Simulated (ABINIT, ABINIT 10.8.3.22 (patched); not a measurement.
## A GW run on AlN (F-43m) in ABINIT, with inputs changed

Aim: change inputs of a GW run on AlN (F-43m) and see what moves.

Program: ABINIT 10.8.3.22 (patched build). Level of theory: LDA and many-body steps on it, plane waves. Results are calculated unless marked as measured.

### 1. Starting point

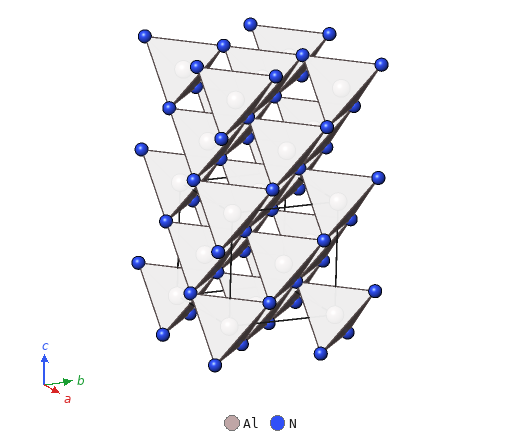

Start, viewed slightly off an axis; aluminium light grey, nitrogen blue. 1×1×2 cells are drawn. This picture shows the conventional cell, with its axes. Some periodic images of atoms are drawn too.

The cell and positions are those that the Materials Project relaxed with its own functionals (PBE, PBE+U or r2SCAN), kept fixed. This is not the form that AlN usually takes at ambient conditions.

### 2. Screening, 4×4×4 mesh, 16 bands, screening to 108.8 eV

This step: ABINIT 10.8.3.22 (patched build); RPA screening on LDA, plane waves, norm-conserving pseudopotentials.

The RPA dielectric matrix is built and inverted for each q.

Contents of run.abi:

```
acell 3*1.0 Angstrom
rprim 
  -0.000000000000 2.183993559600 2.183993559600
  2.183993559600 -0.000000000000 2.183993559600
  2.183993559600 2.183993559600 -0.000000000000
ntypat 2
znucl 13 7
natom 2
typat 1 2
xred 
  0.000000000000 0.000000000000 0.000000000000
  0.750000000000 0.750000000000 0.750000000000
pp_dirpath "pseudos"
pseudos "Al.upf, N.upf"
ecut 36
ngkpt 4 4 4
nshiftk 1
shiftk 0 0 0
kptopt 1
chksymbreak 0
istwfk *1
occopt 1
irdwfk 1
optdriver 3
nband 16
ecuteps 4
inclvkb 2
awtr 1
symchi 1
indata_prefix "in"
outdata_prefix "out"
tmpdata_prefix "tmp"
```

Command:

```bash
$ abinit run.abi > log
```

The log of the run:

```text
.Version 10.8.3.22 of ABINIT. v10.8.2 released Aug 2026.

 Symmetries : space group F-4 3 m (#216); Bravais cF (face-center cubic)
[... echo of the input left out ...]
== DATASET  1 ==================================================================
-   mpi_nproc: 1, omp_nthreads: -1 (-1 if OMP is not activated)

--- !DatasetInfo
iteration_state: {dtset: 1, }
dimensions: {natom: 2, nkpt: 8, mband: 16, nsppol: 1, nspinor: 1, nspden: 1, mpw: 1475, }
cutoff_energies: {ecut:  36.0, pawecutdg:  -1.0, }
electrons: {nelect:   8.00000000E+00, charge:   0.00000000E+00, occopt:   1.00000000E+00, tsmear:   1.00000000E-02, }

 SCREENING: Calculation of the susceptibility and dielectric matrices

 Based on a program developped by R.W. Godby, V. Olevano, G. Onida, and L. Reining.
 Incorporated in ABINIT by V. Olevano, G.-M. Rignanese, and M. Torrent.
.Using double precision arithmetic ; gwpc =  8

[... cell and pseudopotentials left out ...]
--------------------------------------------------------------------------------

 ==== K-mesh for the wavefunctions ====
 Number of points in the irreducible wedge :     8
[... list of points left out ...]
 Together with 24 symmetry operations and time-reversal symmetry
 yields    64 points in the full Brillouin Zone.

 ==== Q-mesh for the screening function ====
 Number of points in the irreducible wedge :     8
[... list of points left out ...]
 Together with 24 symmetry operations and time-reversal symmetry
 yields    64 points in the full Brillouin Zone.

 setmesh: FFT mesh size selected  =    24x   24x   24
          total number of points  =        13824

 vcoul_init : cutoff-mode = AUXILIARY_FUNCTION
 q-points for optical limit:   1
     1)      0.000010    0.000020    0.000030

- screening: taking advantage of time-reversal symmetry
- Maximum band index for partially occupied states nbvw = 4
- Remaining bands to be divided among processors   nbcw = 12
- Number of bands treated by each node ~12

 Number of electrons calculated from density =    8.0000; Expected =    8.0000
 average of density, n =  0.056900
 r_s =    1.6129
 omega_plasma =   23.0097 [eV]

 calculating chi0 at frequencies [eV] :
  1    0.000000E+00    0.000000E+00
  2    0.000000E+00    2.300966E+01

--------------------------------------------------------------------------------
  q-point number  1        q = ( 0.000000, 0.000000, 0.000000) [r.l.u.]
--------------------------------------------------------------------------------
[... chi0 elements left out ...]
 For q-point:  0.000010 0.000020 0.000030
  dielectric constant =   4.9713
  dielectric constant without local fields =   5.4098

  Average fulfillment of the sum rule on Im[epsilon] for q-point    1 :     28.79  [%]
[... wings left out ...]
  q-point number  2        q = ( 0.250000, 0.000000, 0.000000) [r.l.u.]
--------------------------------------------------------------------------------
[... chi0 elements left out ...]
  Average fulfillment of the sum rule on Im[epsilon] for q-point    2 :     64.58  [%]

 [... 6 further q-points ...]
```

The job ended after 2.6 s (1 MPI rank of Arm Neoverse V2, shared host; peak memory 0.09 GiB).

This step gave:

| Quantity | Value |
| --- | --- |
| ε∞ with local fields, on this mesh, along the program's q direction | 4.971 |
| the same without local fields | 5.410 |
| plasma frequency | 23.01 eV |
| plane waves in the screening matrix | 59 |

Local fields lower ε∞ by 8 %. On a Γ-centred mesh this coarse the value itself is usually too large, while a short band sum pulls it down.

### 3. Base

The self-energy is evaluated for the states that the input lists, and the levels follow from it, in one-shot runs by the linearised quasiparticle equation.

This step: G0W0 on LDA, plane waves, norm-conserving pseudopotentials.

Changes to run.abi since step 2:

```diff
@@ -23,8 +23,17 @@
 irdwfk 1
-optdriver 3
+optdriver 4
 nband 16
+gwcalctyp 0
+ecutsigx 36
+symsigma 1
+nkptgw 2
+kptgw 
+  0.0000000000 0.0000000000 0.0000000000
+  0.5000000000 0.5000000000 0.0000000000
+bdgw 
+  2 8
+  3 6
 ecuteps 4
-inclvkb 2
-awtr 1
-symchi 1
+irdscr 1
+ppmodel 1
 indata_prefix "in"
```

Command:

```bash
$ abinit run.abi > log
```

The log of the run:

```text
.Version 10.8.3.22 of ABINIT. v10.8.2 released Aug 2026.

 Symmetries : space group F-4 3 m (#216); Bravais cF (face-center cubic)
[... echo of the input left out ...]
== DATASET  1 ==================================================================
-   mpi_nproc: 1, omp_nthreads: -1 (-1 if OMP is not activated)

--- !DatasetInfo
iteration_state: {dtset: 1, }
dimensions: {natom: 2, nkpt: 8, mband: 16, nsppol: 1, nspinor: 1, nspden: 1, mpw: 1475, }
cutoff_energies: {ecut:  36.0, pawecutdg:  -1.0, }
electrons: {nelect:   8.00000000E+00, charge:   0.00000000E+00, occopt:   1.00000000E+00, tsmear:   1.00000000E-02, }

 SIGMA: Calculation of the GW corrections

 Based on a program developped by R.W. Godby, V. Olevano, G. Onida, and L. Reining.
 Incorporated in ABINIT by V. Olevano, G.-M. Rignanese, and M. Torrent.
.Using double precision arithmetic ; gwpc =  8

[... cell and pseudopotentials left out ...]
--------------------------------------------------------------------------------

 ==== K-mesh for the wavefunctions ====
 Number of points in the irreducible wedge :     8
[... list of points left out ...]
 Together with 24 symmetry operations and time-reversal symmetry
 yields    64 points in the full Brillouin Zone.

 ==== Q-mesh for screening function ====
 Number of points in the irreducible wedge :     8
[... list of points left out ...]
 Together with 24 symmetry operations and time-reversal symmetry
 yields    64 points in the full Brillouin Zone.

 vcoul_init : cutoff-mode = AUXILIARY_FUNCTION
 q-points for optical limit:   1
     1)      0.000010    0.000020    0.000030
 setmesh: FFT mesh size selected  =    32x   32x   32
          total number of points  =        32768

 Number of electrons calculated from density =    8.0000; Expected =    8.0000
 average of density, n =  0.056900
 r_s =    1.6129
 omega_plasma =   23.0097 [eV]

 === KS Band Gaps ===
  >>>> For spin  1
   Minimum direct gap =   4.2434 [eV], located at k-point      :   0.0000  0.0000  0.0000
   Fundamental gap    =   3.2588 [eV], Top of valence bands at :   0.0000  0.0000  0.0000
                                       Bottom of conduction at :   0.5000  0.5000  0.0000
 SIGMA fundamental parameters:
 PLASMON POLE MODEL  1
 number of plane-waves for SigmaX                 1459
 number of plane-waves for SigmaC and W             59
 number of plane-waves for wavefunctions          1459
 number of bands                                    16
 number of independent spin polarizations            1
 number of spinorial components                      1
 number of k-points in IBZ                           8
 number of q-points in IBZ                           8
 number of symmetry operations                      24
 number of k-points in BZ                           64
 number of q-points in BZ                           64
 number of frequencies for dSigma/dE                 9
 frequency step for dSigma/dE [eV]                0.25
 number of omega for Sigma on real axis              0
 max omega for Sigma on real axis  [eV]           0.00
 zcut for avoiding poles [eV]                     0.10

 EPSILON^-1 parameters (SCR file):
 dimension of the eps^-1 matrix on file             59
 dimension of the eps^-1 matrix used                59
 number of plane-waves for wavefunctions          1459
 number of bands                                    16
 number of q-points in IBZ                           8
 number of frequencies                               2
 number of real frequencies                          1
 number of imag frequencies                          1

 matrix elements of self-energy operator (all in [eV])

 Perturbative Calculation

--- !SelfEnergy_ee
iteration_state: {dtset: 1, }
kpoint     : [   0.000,    0.000,    0.000, ]
spin       : 1
KS_gap     :    4.243
QP_gap     :    5.619
Delta_QP_KS:    1.376
data: !SigmaeeData |
     Band     E0 <VxcDFT>   SigX SigC(E0)      Z dSigC/dE  Sig(E)    E-E0       E
        2   5.508 -16.802 -20.973   3.940   0.791  -0.264 -16.985  -0.183   5.326
        3   5.508 -16.802 -20.973   3.940   0.791  -0.264 -16.985  -0.183   5.326
        4   5.508 -16.802 -20.973   3.940   0.791  -0.264 -16.985  -0.183   5.326
        5   9.752 -12.732  -7.945  -3.327   0.818  -0.223 -11.539   1.194  10.945
        6  17.867 -10.140  -4.070  -4.203   0.824  -0.214  -8.601   1.539  19.406
        7  17.867 -10.140  -4.070  -4.203   0.824  -0.214  -8.601   1.539  19.406
        8  17.867 -10.140  -4.070  -4.203   0.824  -0.214  -8.601   1.539  19.406

--- !SelfEnergy_ee
iteration_state: {dtset: 1, }
kpoint     : [   0.500,    0.500,    0.000, ]
spin       : 1
KS_gap     :    5.055
QP_gap     :    6.606
Delta_QP_KS:    1.552
data: !SigmaeeData |
     Band     E0 <VxcDFT>   SigX SigC(E0)      Z dSigC/dE  Sig(E)    E-E0       E
        3   3.713 -15.337 -20.079   4.098   0.787  -0.271 -15.843  -0.507   3.206
        4   3.713 -15.337 -20.079   4.098   0.787  -0.271 -15.843  -0.507   3.206
        5   8.767  -9.484  -4.910  -3.326   0.837  -0.195  -8.439   1.045   9.812
        6  13.952  -9.773  -4.345  -3.671   0.842  -0.188  -8.294   1.478  15.430

== END DATASET(S) ==============================================================
================================================================================

 -outvars: echo values of variables after computation  --------
           etotal      0.0000000000E+00
            nband          16
             nkpt           8
          spgroup         216
 [... the other variables as echoed above ...]

 Calculation completed.
```

It took 1.9 s on 1 MPI rank; peak memory 0.09 GiB.

Numbers from this step:

| Quantity | Value |
| --- | --- |
| G0W0 gap on the points computed | 4.486 eV |
| starting gap on the mesh | 3.259 eV |
| k of the valence top | 0, 0, 0 |
| k of the conduction bottom | 0.5, 0.5, 0 |
| Z at the valence top | 0.791 |
| Z at the conduction bottom | 0.837 |
| least direct G0W0 gap on the computed points | 5.619 eV |

The gap on the mesh goes from 3.26 eV to 4.49 eV, a correction of +1.23 eV.

### 4. Fewer bands in the self-energy

Changes to run.abi since step 3:

```diff
@@ -24,3 +24,3 @@
 optdriver 4
-nband 16
+nband 14
 gwcalctyp 0
```

Command:

```bash
$ abinit run.abi > log
```

The log of the run:

```text
.Version 10.8.3.22 of ABINIT. v10.8.2 released Aug 2026.

 Symmetries : space group F-4 3 m (#216); Bravais cF (face-center cubic)
[... echo of the input left out ...]
== DATASET  1 ==================================================================
-   mpi_nproc: 1, omp_nthreads: -1 (-1 if OMP is not activated)

--- !DatasetInfo
iteration_state: {dtset: 1, }
dimensions: {natom: 2, nkpt: 8, mband: 14, nsppol: 1, nspinor: 1, nspden: 1, mpw: 1475, }
cutoff_energies: {ecut:  36.0, pawecutdg:  -1.0, }
electrons: {nelect:   8.00000000E+00, charge:   0.00000000E+00, occopt:   1.00000000E+00, tsmear:   1.00000000E-02, }

 SIGMA: Calculation of the GW corrections

 Based on a program developped by R.W. Godby, V. Olevano, G. Onida, and L. Reining.
 Incorporated in ABINIT by V. Olevano, G.-M. Rignanese, and M. Torrent.
.Using double precision arithmetic ; gwpc =  8

[... cell and pseudopotentials left out ...]
--------------------------------------------------------------------------------

 ==== K-mesh for the wavefunctions ====
 Number of points in the irreducible wedge :     8
[... list of points left out ...]
 Together with 24 symmetry operations and time-reversal symmetry
 yields    64 points in the full Brillouin Zone.

 ==== Q-mesh for screening function ====
 Number of points in the irreducible wedge :     8
[... list of points left out ...]
 Together with 24 symmetry operations and time-reversal symmetry
 yields    64 points in the full Brillouin Zone.

 vcoul_init : cutoff-mode = AUXILIARY_FUNCTION
 q-points for optical limit:   1
     1)      0.000010    0.000020    0.000030
 setmesh: FFT mesh size selected  =    32x   32x   32
          total number of points  =        32768

 Number of electrons calculated from density =    8.0000; Expected =    8.0000
[...]
number of omega for Sigma on real axis              0
 max omega for Sigma on real axis  [eV]           0.00
 zcut for avoiding poles [eV]                     0.10

 EPSILON^-1 parameters (SCR file):
 dimension of the eps^-1 matrix on file             59
 dimension of the eps^-1 matrix used                59
 number of plane-waves for wavefunctions          1459
 number of bands                                    16
 number of q-points in IBZ                           8
 number of frequencies                               2
 number of real frequencies                          1
 number of imag frequencies                          1

 matrix elements of self-energy operator (all in [eV])

 Perturbative Calculation

--- !SelfEnergy_ee
iteration_state: {dtset: 1, }
kpoint     : [   0.000,    0.000,    0.000, ]
spin       : 1
KS_gap     :    4.243
QP_gap     :    5.608
Delta_QP_KS:    1.365
data: !SigmaeeData |
     Band     E0 <VxcDFT>   SigX SigC(E0)      Z dSigC/dE  Sig(E)    E-E0       E
        2   5.508 -16.802 -20.973   4.035   0.792  -0.262 -16.910  -0.108   5.400
        3   5.508 -16.802 -20.973   4.035   0.792  -0.262 -16.910  -0.108   5.400
        4   5.508 -16.802 -20.973   4.035   0.792  -0.262 -16.910  -0.108   5.400
[...]
--- !SelfEnergy_ee
iteration_state: {dtset: 1, }
kpoint     : [   0.500,    0.500,    0.000, ]
spin       : 1
KS_gap     :    5.055
QP_gap     :    6.605
Delta_QP_KS:    1.550
data: !SigmaeeData |
     Band     E0 <VxcDFT>   SigX SigC(E0)      Z dSigC/dE  Sig(E)    E-E0       E
[...]
5   8.767  -9.484  -4.910  -3.257   0.838  -0.193  -8.381   1.104   9.871
        6  13.952  -9.773  -4.345  -3.563   0.843  -0.186  -8.200   1.573  15.525

== END DATASET(S) ==============================================================
================================================================================

 -outvars: echo values of variables after computation  --------
           etotal      0.0000000000E+00
            nband          14
             nkpt           8
          spgroup         216
 [... the other variables as echoed above ...]

 Calculation completed.
```

Wall time 1.9 s (1 MPI rank); peak memory 0.09 GiB.

This step gave:

```
G0W0 gap on the points computed              : 4.471 eV
starting gap on the mesh                     : 3.259 eV
k of the valence top                         : 0, 0, 0
k of the conduction bottom                   : 0.5, 0.5, 0
Z at the valence top                         : 0.792
Z at the conduction bottom                   : 0.838
least direct G0W0 gap on the computed points : 5.609 eV
```

### 5. No symmetry in the self-energy

Changes to run.abi since step 4:

```diff
@@ -24,6 +24,6 @@
 optdriver 4
-nband 14
+nband 16
 gwcalctyp 0
 ecutsigx 36
-symsigma 1
+symsigma 0
 nkptgw 2
```

Command:

```bash
$ abinit run.abi > log
```

The log of the run:

```text
.Version 10.8.3.22 of ABINIT. v10.8.2 released Aug 2026.

 Symmetries : space group F-4 3 m (#216); Bravais cF (face-center cubic)
[... echo of the input left out ...]
== DATASET  1 ==================================================================
-   mpi_nproc: 1, omp_nthreads: -1 (-1 if OMP is not activated)

--- !DatasetInfo
iteration_state: {dtset: 1, }
dimensions: {natom: 2, nkpt: 8, mband: 16, nsppol: 1, nspinor: 1, nspden: 1, mpw: 1475, }
cutoff_energies: {ecut:  36.0, pawecutdg:  -1.0, }
[...]
Band     E0 <VxcDFT>   SigX SigC(E0)      Z dSigC/dE  Sig(E)    E-E0       E
[...]
5   8.767  -9.484  -4.910  -3.326   0.837  -0.195  -8.439   1.045   9.812
        6  13.952  -9.773  -4.345  -3.671   0.842  -0.188  -8.294   1.478  15.430

== END DATASET(S) ==============================================================
================================================================================

 -outvars: echo values of variables after computation  --------
           etotal      0.0000000000E+00
            nband          16
             nkpt           8
          spgroup         216
 [... the other variables as echoed above ...]

 Calculation completed.
```

Run time: 4.9 s. Hardware: 1 MPI rank; peak memory 0.09 GiB.

Numbers from this step:

| Quantity | Value |
| --- | --- |
| G0W0 gap on the points computed | 4.485 eV |
| starting gap on the mesh | 3.259 eV |
| k of the valence top | 0, 0, 0 |
| k of the conduction bottom | 0.5, 0.5, 0 |
| least direct G0W0 gap on the computed points | 5.618 eV |

Against G0W0 in ABINIT (4×4×4 mesh, 16 bands, screening to 108.8 eV, Godby-Needs plasmon pole), the gap moves by −0.001 eV.

### 6. Broadening of the poles

Changes to run.abi since step 5:

```diff
@@ -27,3 +27,3 @@
 ecutsigx 36
-symsigma 0
+symsigma 1
 nkptgw 2
@@ -38,2 +38,3 @@
 ppmodel 1
+zcut 1.0 eV
 indata_prefix "in"
```

Command:

```bash
$ abinit run.abi > log
```

The log of the run:

```text
.Version 10.8.3.22 of ABINIT. v10.8.2 released Aug 2026.

 Symmetries : space group F-4 3 m (#216); Bravais cF (face-center cubic)
[... echo of the input left out ...]
== DATASET  1 ==================================================================
-   mpi_nproc: 1, omp_nthreads: -1 (-1 if OMP is not activated)

--- !DatasetInfo
iteration_state: {dtset: 1, }
dimensions: {natom: 2, nkpt: 8, mband: 16, nsppol: 1, nspinor: 1, nspden: 1, mpw: 1475, }
cutoff_energies: {ecut:  36.0, pawecutdg:  -1.0, }
[...]
Band     E0 <VxcDFT>   SigX SigC(E0)      Z dSigC/dE  Sig(E)    E-E0       E
[...]
5   8.767  -9.484  -4.910  -3.326   0.837  -0.195  -8.439   1.045   9.812
        6  13.952  -9.773  -4.345  -3.670   0.842  -0.188  -8.294   1.479  15.431

== END DATASET(S) ==============================================================
================================================================================

 -outvars: echo values of variables after computation  --------
           etotal      0.0000000000E+00
            nband          16
             nkpt           8
          spgroup         216
 [... the other variables as echoed above ...]

 Calculation completed.
```

Wall time 1.9 s (1 MPI rank); peak memory 0.09 GiB.

This step gave:

```yaml
g0w0_gap_on_the_points_computed: 4.486 eV
starting_gap_on_the_mesh: 3.259 eV
k_of_the_valence_top: 0, 0, 0
k_of_the_conduction_bottom: 0.5, 0.5, 0
least_direct_g0w0_gap_on_the_computed_points: 5.619 eV
```

Against G0W0 in ABINIT (4×4×4 mesh, 16 bands, screening to 108.8 eV, Godby-Needs plasmon pole), the gap moves by +0.000 eV.

(Part 1 of 2 ends here.)

[Paths, hosts, dates, memory and timing lines, banners, echoed tables and standing remarks are left out of the program output.]

[Logs are printed without paths, hosts, clocks, repeated set-up lines and the standing remarks that a program may print on its own settings, such as how far it seeks lower states.]

[Runs of the session that timed out or met a known fault of the program may be left out.]

[Hosts, paths, dates, database ids (printed as entryN), source tags and the programs' standing remarks are cut or masked in the printed files.]

[G0W0 gaps are taken among the corrected bands and points alone; a level outside them can change the order at an edge.]

[Where the unnamed code stands beside ABINIT at settings called matched, ABINIT's density can come from a denser mesh and the files from another edition; pairs whose starting gaps differed by over 0.03 eV were left out, so agreement reads better than it is.]
